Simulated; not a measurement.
## InSb: 5 runs along one coordinate

System: InSb (F-43m, 2 atoms in the cell).
Method: DFT LDA, scalar-relativistic, plane waves, PAW, PAW set soft_1, no spin polarisation.

The 5 runs differ only in the geometry, by an even scaling of the cell at fixed fractional positions. The structure derives from an entry of the Crystallography Open Database.

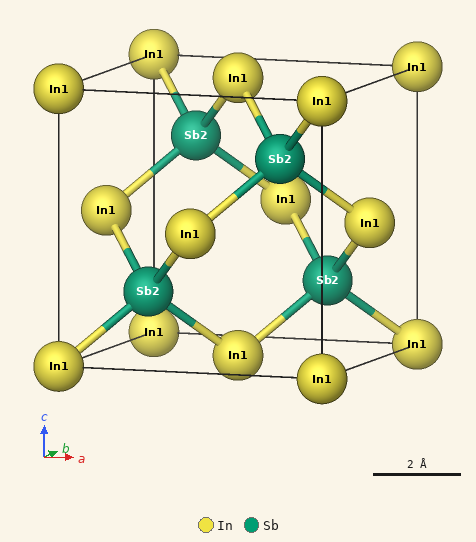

Figure 1. The structure of run 3 (ball-and-stick view of the cell 4 times as large as that of the calculation, set on its symmetry axes, seen slightly off an axis; atoms are numbered from 1 in the order of the input).

## Input of run 3
```yaml
crystal:
  lattice:
    - [0.0, 3.2519402984, 3.2519402984]
    - [3.2519402984, 0.0, 3.2519402984]
    - [3.2519402984, 3.2519402984, 0.0]
  atoms:
    - { symbol: In, position: [0.0, 0.0, 0.0] }
    - { symbol: Sb, position: [0.75, 0.75, 0.75] }
basis:
  ecutwfc: 420
kpoints:
  mp_grid: { grid: [12, 12, 12] }
hamiltonian:
  xc: lda
  pseudopotentials: { kind: paw, paw: { folder: soft_1 } }
scf:
  occupations: { method: gaussian, width: 0.15 }
output:
  forces: true
  stress: true
  eigenvalues: true
```

Command:
```bash
dft run input.yaml --threads 1 --pin off --max-ram 2048MiB --backend cpu --events-out ev --progress --plain --runs-dir out
```

Lattice vectors (Å) and fractional positions of run 3:
```
   0.000000    3.251940    3.251940
   3.251940    0.000000    3.251940
   3.251940    3.251940    0.000000
In  0.000000  0.000000  0.000000
Sb  0.750000  0.750000  0.750000
```

Run 4 differs from it as follows:
```diff
-    - [0.0, 3.2519402984, 3.2519402984]
-    - [3.2519402984, 0.0, 3.2519402984]
-    - [3.2519402984, 3.2519402984, 0.0]
+    - [0.0, 3.279031738, 3.279031738]
+    - [3.279031738, 0.0, 3.279031738]
+    - [3.279031738, 3.279031738, 0.0]
```

## Results, with one run withheld

```tsv
run	volume per atom (Å³)	free energy per atom, from the lowest run given (meV)	pressure (GPa)
1	31.094	27.04	4.23
2	32.719	0.09	1.23
3	34.390	0.00	−1.09
4	35.256	?	?
5	36.127	22.06	−2.88
```

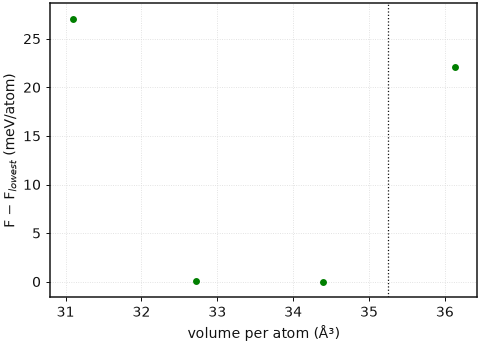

Figure 2. Free energy per atom of the runs given; the dotted line marks run 4.

Fit the runs given and predict run 4.

A quadratic polynomial in V^(−2/3) (the Birch–Murnaghan form), fitted to the 4 runs given, misses them by at most 0.16 meV per atom. With x = V^(−2/3) − 0.09624 Å⁻², it reads F = −2.9646 + 321.91 x + 1.1867e+06 x² (meV per atom). At run 4 it gives 8.41 meV per atom, and the run itself gives 8.59. The slope of the fit gives a pressure −dF/dV of −2.07 GPa there, and the run prints −2.06 GPa. The fit has its minimum at 33.565 Å³ per atom, where V d²F/dV² gives 46.5 GPa: the bulk modulus at this level, since symmetry fixes the shape and the positions.

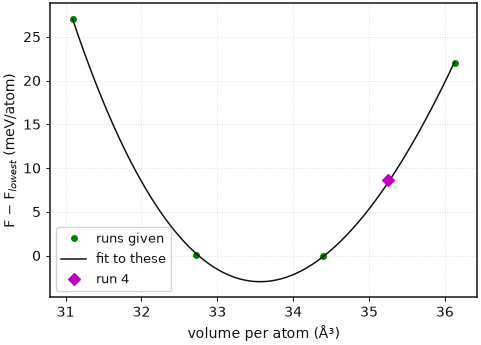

Figure 3. The fit and the withheld run.

## Output, shortened to warnings, some set-up lines, iterations and results (run 4)
```
Warning: [file] the record states the generating functional pbe (its physics header spells it `PBE`), which answers neither for hamiltonian.xc's functional nor for the lda family's — results may be inconsistent (PPs are generated against a specific XC)
Warning: [file] the record states the generating functional pbe (its physics header spells it `PBE`), which answers neither for hamiltonian.xc's functional nor for the lda family's — results may be inconsistent (PPs are generated against a specific XC)
Basis set: ecut = 420 eV, 1411 PW (Γ)
Symmetry: 24 space group operations
k-points: 72 of 1728 (time reversal used)
Initial density: superposition of atomic densities (chi_scale 0.1, normalization cell, long waves kept (reshape's long-wave potential 0.00 eV rms))
[...]
SCF iter   1: F=—  HF=-11793.340209 eV  |F-HF|=—  |Δ(HF+E_count)|=         —  Δρ=2.04e-2  dr2=2.86e-1  ethr=3.10e-3  ⟨swp⟩=5.8  Hψ=6951  notcnv=0
SCF iter   2: F=—  HF=-11793.260291 eV  |F-HF|=—  |Δ(HF+E_count)|=   7.99e-2  Δρ=9.22e-3  dr2=5.15e-2  ethr=1.02e-3  ⟨swp⟩=2.7  Hψ=2632  notcnv=0
SCF iter   3: F=—  HF=-11793.251108 eV  |F-HF|=—  |Δ(HF+E_count)|=   9.18e-3  Δρ=8.69e-4  dr2=5.73e-4  ethr=1.84e-4  ⟨swp⟩=2.0  Hψ=1561  notcnv=0
SCF iter   4: F=—  HF=-11793.251154 eV  |F-HF|=—  |Δ(HF+E_count)|=   4.61e-5  Δρ=4.61e-4  dr2=7.79e-5  ethr=2.05e-6  ⟨swp⟩=2.0  Hψ=2305  notcnv=0
SCF iter   5: F=—  HF=-11793.251139 eV  |F-HF|=—  |Δ(HF+E_count)|=   1.49e-5  Δρ=1.05e-4  dr2=6.72e-6  ethr=2.78e-7  ⟨swp⟩=2.0  Hψ=2303  notcnv=0
SCF iter   6: F=—  HF=-11793.251138 eV  |F-HF|=—  |Δ(HF+E_count)|=   1.31e-6  Δρ=2.27e-5  dr2=5.10e-7  ethr=2.40e-8  ⟨swp⟩=2.0  Hψ=1947  notcnv=0
SCF iter   7: F=-11793.251138 eV  HF=-11793.251138 eV  |F-HF|=4.35e-9  |Δ(HF+E_count)|=   1.92e-7  Δρ=3.12e-6  dr2=8.48e-9  ethr=3.57e-10  ⟨swp⟩=7.0  Hψ=6520  notcnv=0
SCF 1 converged in 7 iterations: F = -11793.251138 eV  dr2 = 8.48e-9
SCF converged after 7 iterations
Free energy (F): -11793.251138 eV
Harris-Foulkes:  -11793.251138 eV  (|F-HF|=4.35e-9)
Internal energy: -11793.250823 eV  (E = F + TS)
E sigma→0 (E₀):  -11793.250980 eV
Entropy (-TS):   -0.000315 eV (-0.157 meV/atom)
Fermi energy:    6.838962 eV
--- Per-component energies (eV) ---
  E_band       = -275.949914
  E_kinetic    = 383.505212
  E_local      = -3177.836275  (includes V_loc(G=0)·N_el)
  E_nonlocal   = 724.837082
  E_hartree    = 1307.674794
  E_xc         = -239.762228
  E_vxc        = -180.819657  (∫ρ·V_xc dr)
  E_paw        = -8465.942408  (= ΣΔE_a)
  E_vpaw       = -640.986108  (= ΣTr[D̂ρ^β])
  E_aug_tail   = 0.000194  (compensation charges beyond the density's cutoff)
  E_ewald      = -2326.570541
  E_core_change = 0.843345  (= ΣΔE_core)
  E_smearing   = -0.000315  (= −TS)
  E_closure    = 0.000000  (closes the sum)
  Σ components = -11793.251138   (vs F -11793.251138, Δ=0.00e0)
--- Forces (eV/Å), atoms counted from 1 ---
  atom   1  In    -0.00000000     0.00000000    -0.00000000
  atom   2  Sb     0.00000000    -0.00000000     0.00000000
  max |Σ_I F_I| component: 2.08e-17 eV/Å
--- Stress (GPa, compression-positive) ---
       -2.055540       0.000000      -0.000000
       -0.000000      -2.055540       0.000000
       -0.000000       0.000000      -2.055540
  P = ⅓ Tr σ = -2.0555 GPa (-20.555 kbar)
```

Warnings of the run: the PAW datasets were made with another functional.

Run times: 5 timed runs behind this (LDA single point; inputs of 2 atoms) took 7.5 to 8.7 s of wall time each (median 8.6 s), on one thread of Arm Neoverse V1. The hosts were shared with other jobs. The program was a development build.
